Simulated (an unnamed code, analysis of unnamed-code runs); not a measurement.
# VCrO4 (Cmcm): a line between two Cr sites for an added electron, part 2 of 3

Aim: the energy barrier that a trapped electron meets when it moves from one Cr atom to another one nearby in VCrO4 (Cmcm). The model is a cell of 48 host atoms.

unnamed code; plane-wave PAW DFT, PBEsol+U; relaxation of all atoms of a supercell at fixed charge in a uniform background; PAW set soft_1.

So far. Step 2 (The cell without the carrier): The largest displacement from an ideal site is 0.003 Å.

### Step 3. The electron on the first site

The nearest neighbour or neighbours of the site start displaced and the site's starting moment is changed by the carrier's spin, since a carrier doesn't trap itself in the undistorted lattice.

The input, A.relax/input.yaml:

```yaml
crystal:
  lattice:
    - [0.0, 8.27410841, 6.04108019]
    - [5.55936973, -2.3e-07, 6.04108051]
    - [5.55936973, 8.27410864, -3.2e-07]
  atoms:
    - { symbol: V, position: [0.052162, 0.697084, 0.303759] }
    - { symbol: V, position: [0.052175, 0.697082, 0.803743] }
    - { symbol: V, position: [0.552159, 0.197082, 0.30375] }
    - { symbol: V, position: [0.552161, 0.197076, 0.803749] }
    - { symbol: V, position: [0.446553, 0.802683, 0.198149] }
    - { symbol: V, position: [0.446554, 0.802694, 0.698142] }
    - { symbol: V, position: [0.946557, 0.302714, 0.198127] }
    - { symbol: V, position: [0.946557, 0.302707, 0.698135] }
    - { symbol: Cr, position: [-0.000643, -0.000101, 0.000943], spin: 3.0 }
    - { symbol: Cr, position: [-0.000642, -0.000105, 0.500944], spin: 3.0 }
    - { symbol: Cr, position: [0.499355, 0.499882, 0.000943], spin: 3.0 }
    - { symbol: Cr, position: [0.49937, 0.499884, 0.500934], spin: 4.0 }
    - { symbol: Cr, position: [0.249362, 0.249886, 0.250934], spin: -3.0 }
    - { symbol: Cr, position: [0.249367, 0.249882, 0.750938], spin: -3.0 }
    - { symbol: Cr, position: [0.749364, 0.749892, 0.250952], spin: -3.0 }
    - { symbol: Cr, position: [0.749358, 0.749891, 0.750949], spin: -3.0 }
    - { symbol: O, position: [0.252843, 0.996399, 0.269283] }
    - { symbol: O, position: [0.252841, 0.996404, 0.769277] }
    - { symbol: O, position: [0.767996, 0.496331, 0.255325] }
    - { symbol: O, position: [0.752839, 0.496411, 0.769269] }
    - { symbol: O, position: [0.245864, 0.503364, 0.232609] }
    - { symbol: O, position: [0.230736, 0.503456, 0.746543] }
    - { symbol: O, position: [0.745875, 0.003381, 0.232611] }
    - { symbol: O, position: [0.745875, 0.003372, 0.732601] }
    - { symbol: O, position: [0.479911, 0.254278, 0.497366] }
    - { symbol: O, position: [0.481018, 0.268217, 0.997458] }
    - { symbol: O, position: [0.981012, 0.768235, 0.49747] }
    - { symbol: O, position: [0.981022, 0.768234, 0.997456] }
    - { symbol: O, position: [0.017695, 0.231563, 0.004422] }
    - { symbol: O, position: [0.017715, 0.231546, 0.504422] }
    - { symbol: O, position: [0.517687, 0.731543, 0.004441] }
    - { symbol: O, position: [0.518831, 0.745478, 0.504523] }
    - { symbol: O, position: [0.116256, 0.353041, 0.147797] }
    - { symbol: O, position: [0.116246, 0.353034, 0.647827] }
    - { symbol: O, position: [0.616243, 0.853005, 0.147839] }
    - { symbol: O, position: [0.61624, 0.85303, 0.647832] }
    - { symbol: O, position: [0.102484, 0.866774, 0.134055] }
    - { symbol: O, position: [0.102494, 0.866777, 0.634043] }
    - { symbol: O, position: [0.602478, 0.366775, 0.134046] }
    - { symbol: O, position: [0.608841, 0.358601, 0.642205] }
    - { symbol: O, position: [0.382451, 0.146769, 0.354079] }
    - { symbol: O, position: [0.382466, 0.146749, 0.854067] }
    - { symbol: O, position: [0.882459, 0.646758, 0.354099] }
    - { symbol: O, position: [0.882476, 0.646769, 0.854062] }
    - { symbol: O, position: [0.389881, 0.641141, 0.359678] }
    - { symbol: O, position: [0.396239, 0.632999, 0.867836] }
    - { symbol: O, position: [0.896242, 0.133013, 0.367822] }
    - { symbol: O, position: [0.896233, 0.133008, 0.867828] }
total_charge: -1
basis:
  ecutwfc: 420
  xc_grid: 2
hamiltonian:
  xc: pbesol
  hubbard:
    sites: [{ species: V, l: d, u_eff: 4.5 }, { species: Cr, l: d, u_eff: 4.5 }]
    projectors: ortho-atomic
  pseudopotentials: { kind: paw, paw: { folder: soft_1 }, xc_functional: pbe }
kpoints:
  mp_grid: { grid: [1, 1, 1] }
magnetization:
  spin_polarized: true
  initial_magnetization: 1
  spin_locking: { lock_magnetization: hard }
scf:
  occupations: { method: fermi_dirac, width: 0.01 }
  max_iter: 120
  lower_state_search: "off"
output:
  forces: true
relax:
  f_tol: 0.015
  max_steps: 70
  escape_saddle: false
checkpoint:
  write: "../A.relax.run"
  compress: false
  write_wavefunctions: true
  write_every: 100000
```

Command:

```sh
$ dft run input.yaml --threads 8 --pin off --max-ram 18841MiB --backend cpu --events-out ev --progress --plain --runs-dir out
```

Numbers of over 12 decimals in the logs are rounded to 6 here.

Output:

```text
[...]
Crystal: 48 atoms, lattice volume = 555.765 Å³
Basis set: ecut = 420 eV, 10849 PW (Γ), exchange–correlation on 144×120×144 points (8 copies of the dense FFT grid, shifted against one another)
Bands: 253, of which v1, the nominal top of the filled ones, is band 205 counted from 1 (204 counted from 0)
Symmetry: 1 space group operations
[...]
k-points: 1
[...]
Starting moments: Σ|m| = 25 μB on 8 of 48 sites
[...]
SCF iter   1: F=—  HF=-67767.458979 eV  |F-HF|=—  |Δ(HF+E_count)|=         —  Δρ=3.90e-2 (↑3.90e-2 ↓3.87e-2)  dr2=2.21e1  dr2_m=2.28e0  M=1.000 μB ∫|m|=28.396 μB  β_m=0.30  ethr=3.10e-3  ⟨swp⟩=5.0  Hψ=1610  notcnv=0  defer=23
[...]
SCF iter  14: F=-67777.542776 eV  HF=-67777.542777 eV  |F-HF|=6.45e-7  |Δ(HF+E_count)|=   6.15e-7  Δρ=1.35e-5 (↑1.35e-5 ↓9.04e-6)  dr2=1.87e-6  dr2_m=2.64e-7  M=1.000 μB ∫|m|=26.770 μB  ethr=1.38e-9  ⟨swp⟩=2.0  Hψ=1410  notcnv=0
SCF 1 converged in 14 iterations: F = -67777.542776 eV  dr2 = 1.87e-6
[...]
relax step   1: F+E_penalty+E_count = -67777.54277637 eV  Δ(F+E_penalty+E_count) = +0.000e0 eV  max|allowed force component| = 2.056e0 eV/Å  Δτ_max = 0.0000 Å  (14 SCF iters, dr2 threshold 5.63e-6 eV, accepted)
[...]
relax step   2: F+E_penalty+E_count = -67777.84931762 eV  Δ(F+E_penalty+E_count) = -3.065e-1 eV  max|allowed force component| = 8.305e-1 eV/Å  Δτ_max = 0.0368 Å  (7 SCF iters, dr2 threshold 1.00e-4 eV, accepted)
relax step   3: F+E_penalty+E_count = -67777.85191640 eV  Δ(F+E_penalty+E_count) = -2.599e-3 eV  max|allowed force component| = 1.951e-1 eV/Å  Δτ_max = 0.1444 Å  (15 SCF iters, dr2 threshold 4.31e-5 eV, accepted)
relax step   4: F+E_penalty+E_count = -67777.86931307 eV  Δ(F+E_penalty+E_count) = -1.740e-2 eV  max|allowed force component| = 1.830e-1 eV/Å  Δτ_max = 0.0495 Å  (14 SCF iters, dr2 threshold 2.38e-6 eV, accepted)
relax step   5: F+E_penalty+E_count = -67777.92665042 eV  Δ(F+E_penalty+E_count) = -5.734e-2 eV  max|allowed force component| = 2.011e-1 eV/Å  Δτ_max = 0.0682 Å  (11 SCF iters, dr2 threshold 2.09e-6 eV, accepted)
relax step   6: F+E_penalty+E_count = -67777.72828716 eV  Δ(F+E_penalty+E_count) = +1.984e-1 eV  max|allowed force component| = 9.842e-1 eV/Å  Δτ_max = 0.1961 Å  (9 SCF iters, dr2 threshold 3.56e-5 eV, rejected (line search))
relax step   7: F+E_penalty+E_count = -67777.83038105 eV  Δ(F+E_penalty+E_count) = +9.627e-2 eV  max|allowed force component| = 4.772e-1 eV/Å  Δτ_max = 0.0878 Å  (14 SCF iters, rejected (line search))
relax step   8: F+E_penalty+E_count = -67777.95061440 eV  Δ(F+E_penalty+E_count) = -2.396e-2 eV  max|allowed force component| = 9.784e-2 eV/Å  Δτ_max = 0.0428 Å  (14 SCF iters, accepted)
relax step   9: F+E_penalty+E_count = -67777.93041359 eV  Δ(F+E_penalty+E_count) = +2.020e-2 eV  max|allowed force component| = 1.947e-1 eV/Å  Δτ_max = 0.0654 Å  (9 SCF iters, dr2 threshold 2.27e-6 eV, rejected (line search))
relax step  10: F+E_penalty+E_count = -67777.95528176 eV  Δ(F+E_penalty+E_count) = -4.667e-3 eV  max|allowed force component| = 5.500e-2 eV/Å  Δτ_max = 0.0327 Å  (11 SCF iters, accepted)
relax step  11: F+E_penalty+E_count = -67777.95639470 eV  Δ(F+E_penalty+E_count) = -1.113e-3 eV  max|allowed force component| = 5.885e-2 eV/Å  Δτ_max = 0.0125 Å  (7 SCF iters, dr2 threshold 7.16e-7 eV, accepted)
relax step  12: F+E_penalty+E_count = -67777.95689788 eV  Δ(F+E_penalty+E_count) = -5.032e-4 eV  max|allowed force component| = 1.096e-2 eV/Å  Δτ_max = 0.0062 Å  (7 SCF iters, dr2 threshold 1.09e-6 eV, accepted)
iter 1 solved again at ethr=9.37e-11 eV; its pass at ethr=3.10e-3 eV (dr2=3.83e-7 eV) is discarded
[...]
SCF iter   2: F=-67777.956898 eV  HF=-67777.956898 eV  |F-HF|=2.29e-8  |Δ(HF+E_count)|=   9.18e-9  Δρ=3.13e-6 (↑2.15e-6 ↓3.13e-6)  dr2=4.31e-8  dr2_m=2.47e-8  M=1.000 μB ∫|m|=26.814 μB  ethr=2.44e-11  ⟨swp⟩=2.5  Hψ=1676  notcnv=0
SCF 13 converged in 2 iterations: F = -67777.956898 eV  dr2 = 4.31e-8
relax step  13: F+E_penalty+E_count = -67777.95689817 eV  Δ(F+E_penalty+E_count) = -2.855e-7 eV  max|allowed force component| = 1.102e-2 eV/Å  Δτ_max = 0.0000 Å  (2 SCF iters, accepted)
NSCF: frozen V_eff on 1 k-points
[...]
SCF converged after 2 iterations
Magnetization: 1.0000 μB (205.0000 up, 204.0000 down)
Absolute magnetization: 26.9050 μB (∫|ρ↑−ρ↓|, with the PAW one-centre terms)
[...]
Per-site moments (μB) at R_I (Å): [(0.00402654, 0.681734), (0.010885, 0.684028), (0.010888, 0.684028), [... 45 left out ...]
Free energy (F): -67777.956898 eV
[...]
Internal energy: -67777.956898 eV  (E = F + TS)
E sigma→0 (E₀):  -67777.956898 eV
Fermi energy:    9.042874 (↑ 9.042908, ↓ 8.113333) eV
[...]
--- Forces (eV/Å), atoms counted from 1 ---
  atom   1  V     -0.00001058     0.00069989     0.00514551
  atom   2  V     -0.00140955     0.00071922    -0.00109976
  [... 2 atoms left out ...]
  atom   5  V     -0.00003619     0.00505497     0.00390248
  [... 4 atoms left out ...]
  atom  10  Cr    -0.00000588     0.00004059    -0.00001777
  [... 1 atom left out ...]
  atom  12  Cr     0.00000690     0.00000925    -0.00001849
  [... 4 atoms left out ...]
  atom  17  O      0.00254802    -0.00283582     0.00248224
  [... 4 atoms left out ...]
  atom  22  O      0.00377349    -0.00121678     0.00391604
  [... 4 atoms left out ...]
  atom  27  O      0.00232489    -0.00133621    -0.00050900
  [... 4 atoms left out ...]
  atom  32  O      0.00379480     0.00122417    -0.00392180
  [... 5 atoms left out ...]
  atom  38  O     -0.00039320     0.00127611     0.00460072
  [... 6 atoms left out ...]
  atom  45  O      0.00000267     0.00764751    -0.00997658
  [... 3 atoms left out ...]
  max |Σ_I F_I| component: 2.15e-6 eV/Å
--- Band table (eV) ---
[...]
Occupation matrices written to <dir>
--- Relaxed structure (13 steps of the walk, 10 accepted, 0 SCFs on fresh bases) ---
  F+E_penalty+E_count = -67777.95689817 eV   max|allowed force component| = 1.102e-2 eV/Å
  atoms:
    - { symbol: V, position: [0.053495, 0.697764, 0.303068] }
    - { symbol: V, position: [0.050294, 0.696698, 0.805006] }
    [... 2 atoms left out ...]
    - { symbol: V, position: [0.443397, 0.806758, 0.194075] }
    [... 4 atoms left out ...]
    - { symbol: Cr, position: [-0.000641, -0.000110, 0.500943] }
    [... 1 atom left out ...]
    - { symbol: Cr, position: [0.499360, 0.499890, 0.500943] }
    [... 4 atoms left out ...]
    - { symbol: O, position: [0.249199, 1.001963, 0.267320] }
    [... 4 atoms left out ...]
    - { symbol: O, position: [0.238665, 0.503032, 0.738968] }
    [... 4 atoms left out ...]
    - { symbol: O, position: [0.981787, 0.768065, 0.496835] }
    [... 4 atoms left out ...]
    - { symbol: O, position: [0.518887, 0.737914, 0.504086] }
    [... 5 atoms left out ...]
    - { symbol: O, position: [0.104500, 0.864976, 0.632509] }
    [... 6 atoms left out ...]
    - { symbol: O, position: [0.379205, 0.641165, 0.359667] }
    [... 3 atoms left out ...]
```

It took 56 s on 8 threads of Arm Neoverse V2, shared host; peak memory 1.3 GiB.

Step by step:

| step | energy less that of the first step (eV) | largest force component (eV/Å) |
| --- | --- | --- |
| 1 | 0.0000 | 2.0557 |
| 2 | -0.3065 | 0.8305 |
| 3 | -0.3091 | 0.1951 |
| 4 | -0.3265 | 0.1830 |
| 5 | -0.3839 | 0.2011 |
| 6 | -0.1855 | 0.9842 |
| 7 | -0.2876 | 0.4772 |
| 8 | -0.4078 | 0.0978 |
| 9 | -0.3876 | 0.1947 |
| 10 | -0.4125 | 0.0550 |
| 11 | -0.4136 | 0.0588 |
| 12 | -0.4141 | 0.0110 |
| 13 | -0.4141 | 0.0110 |

Relaxation steps 6, 7, 9 were tried and not accepted.

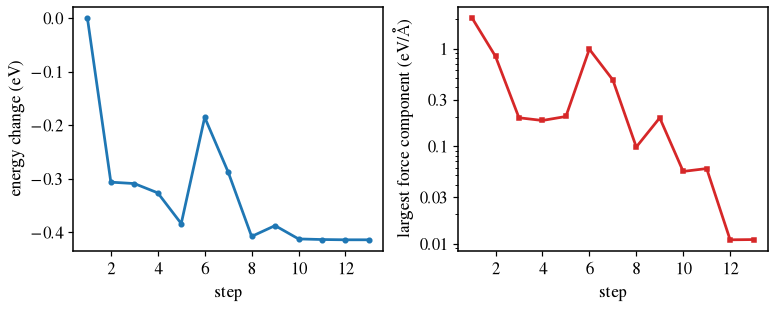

Energy and largest force along the relaxation.

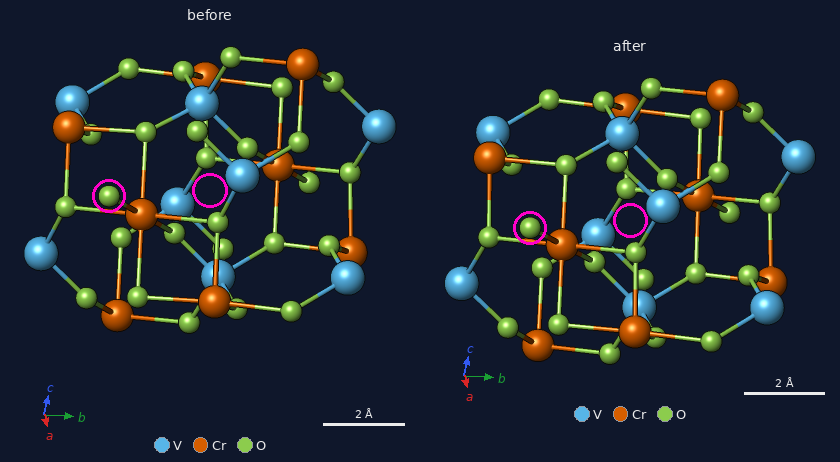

Before and after: the atoms that start within 5 Å of the centre. O40, which moves most, is ringed if it is among them. A ring with no atom in it marks the empty centre.

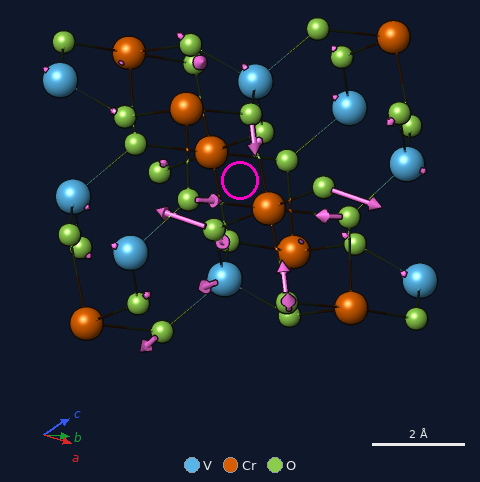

Displacements in the relaxation near the centre, exaggerated; the longest in the cell stands for 0.11 Å. A ring marks the centre wherever it is empty.

The atoms that moved most (Å):

| atom | dx | dy | dz | length |
| --- | --- | --- | --- | --- |
| O40 | 0.000 | 0.088 | 0.065 | 0.109 |
| O45 | 0.000 | -0.088 | -0.064 | 0.109 |
| O19 | 0.045 | -0.003 | -0.045 | 0.064 |
| O25 | 0.045 | 0.003 | 0.045 | 0.064 |
| O32 | -0.044 | -0.003 | -0.045 | 0.064 |
| O22 | -0.044 | 0.003 | 0.045 | 0.064 |
| V5 | 0.000 | -0.060 | 0.006 | 0.060 |
| V4 | 0.000 | 0.060 | -0.005 | 0.060 |

The moves above count from the input, in which the site's nearest neighbours were already displaced; the distances below compare with the cell without the carrier.

Distances from Cr12 without and with the electron:

| atom | without (Å) | with (Å) |
| --- | --- | --- |
| O45 | 1.96 | 2.17 |
| O40 | 1.96 | 2.17 |
| O19 | 2.01 | 2.06 |
| O32 | 2.01 | 2.06 |
| O25 | 2.01 | 2.06 |
| O22 | 2.01 | 2.06 |

The largest changes of the moments are 0.60 μB on Cr12, 0.08 μB on V4 and 0.08 μB on V5. The largest part sits on the chosen site.

### Step 4. The electron on the second site

The same start is made on the second site, to get the end of the hop.

The input, B.relax/input.yaml:

```yaml
crystal:
  lattice:
    - [0.0, 8.27410841, 6.04108019]
    - [5.55936973, -2.3e-07, 6.04108051]
    - [5.55936973, 8.27410864, -3.2e-07]
  atoms:
    - { symbol: V, position: [0.052162, 0.697084, 0.303759] }
    - { symbol: V, position: [0.052175, 0.697082, 0.803743] }
[... 2 atom lines left out ...]
    - { symbol: V, position: [0.446553, 0.802683, 0.198149] }
[... 11 atom lines left out ...]
    - { symbol: O, position: [0.267994, 0.996311, 0.255341] }
[... 4 atom lines left out ...]
    - { symbol: O, position: [0.245888, 0.503368, 0.7326] }
[... 15 atom lines left out ...]
    - { symbol: O, position: [0.108835, 0.858615, 0.642205] }
[... 6 atom lines left out ...]
    - { symbol: O, position: [0.396223, 0.632979, 0.36784] }
[... 2 atom lines left out ...]
    - { symbol: O, position: [0.896233, 0.133008, 0.867828] }
total_charge: -1
basis:
  ecutwfc: 420
  xc_grid: 2
hamiltonian:
  xc: pbesol
  hubbard:
    sites: [{ species: V, l: d, u_eff: 4.5 }, { species: Cr, l: d, u_eff: 4.5 }]
    projectors: ortho-atomic
  pseudopotentials: { kind: paw, paw: { folder: soft_1 }, xc_functional: pbe }
kpoints:
  mp_grid: { grid: [1, 1, 1] }
magnetization:
  spin_polarized: true
  initial_magnetization: 1
  spin_locking: { lock_magnetization: hard }
scf:
  occupations: { method: fermi_dirac, width: 0.01 }
  max_iter: 120
  lower_state_search: "off"
output:
  forces: true
relax:
  f_tol: 0.015
  max_steps: 70
  escape_saddle: false
checkpoint:
  write: "../B.relax.run"
  compress: false
  write_wavefunctions: true
  write_every: 100000
```

Output:

```text
[...]
Crystal: 48 atoms, lattice volume = 555.765 Å³
Basis set: ecut = 420 eV, 10849 PW (Γ), exchange–correlation on 144×120×144 points (8 copies of the dense FFT grid, shifted against one another)
Bands: 253, of which v1, the nominal top of the filled ones, is band 205 counted from 1 (204 counted from 0)
Symmetry: 1 space group operations
[...]
k-points: 1
[...]
Starting moments: Σ|m| = 25 μB on 8 of 48 sites
[...]
SCF iter   1: F=—  HF=-67767.459873 eV  |F-HF|=—  |Δ(HF+E_count)|=         —  Δρ=3.90e-2 (↑3.90e-2 ↓3.87e-2)  dr2=2.21e1  dr2_m=2.28e0  M=1.000 μB ∫|m|=28.396 μB  β_m=0.30  ethr=3.10e-3  ⟨swp⟩=5.0  Hψ=1620  notcnv=0  defer=23
[...]
--- Relaxed structure (8 steps of the walk, 6 accepted, 0 SCFs on fresh bases) ---
  F+E_penalty+E_count = -67777.95681361 eV   max|allowed force component| = 1.370e-2 eV/Å
  atoms:
    - { symbol: V, position: [0.051153, 0.695877, 0.304140] }
    - { symbol: V, position: [0.055166, 0.693112, 0.807722] }
[...]
- { symbol: V, position: [0.448409, 0.803082, 0.196917] }
[...]
- { symbol: Cr, position: [-0.000642, -0.000110, 0.500942] }
    [... 1 atom left out ...]
    - { symbol: Cr, position: [0.499361, 0.499889, 0.500943] }
[...]
- { symbol: O, position: [0.260019, 0.996733, 0.262970] }
[...]
- { symbol: O, position: [0.249450, 0.497949, 0.734500] }
[...]
- { symbol: O, position: [0.979825, 0.761960, 0.497790] }
    [... 4 atoms left out ...]
    - { symbol: O, position: [0.516934, 0.731723, 0.505022] }
    [... 5 atoms left out ...]
    - { symbol: O, position: [0.118868, 0.858840, 0.641989] }
    [... 6 atoms left out ...]
    - { symbol: O, position: [0.394180, 0.634807, 0.369421] }
    [... 3 atoms left out ...]
[key lines of the parts left out:]
SCF converged after 9 iterations
Magnetization: 1.0000 μB (205.0000 up, 204.0000 down)
Free energy (F): -67777.956814 eV
Fermi energy:    9.053972 (↑ 9.054005, ↓ 8.112681) eV
```

Run time: 32 s. Hardware: 8 threads; peak memory 1.3 GiB.

Distances from Cr10 without and with the electron:

| atom | without (Å) | with (Å) |
| --- | --- | --- |
| O38 | 1.96 | 2.16 |
| O47 | 1.96 | 2.16 |
| O24 | 2.01 | 2.06 |
| O27 | 2.01 | 2.06 |
| O30 | 2.01 | 2.06 |
| O17 | 2.01 | 2.06 |

The largest changes of the moments are 0.59 μB on Cr10, 0.09 μB on V7 and 0.09 μB on V2. The largest part sits on the chosen site.

[end of part 2 of 3]

[Logs are printed without paths, hosts, clocks, repeated set-up lines and the standing remarks that a program may print on its own settings, such as how far it seeks lower states.]

[Hosts, paths, dates, database ids (printed as entryN), source tags and the programs' standing remarks are cut or masked in the printed files.]
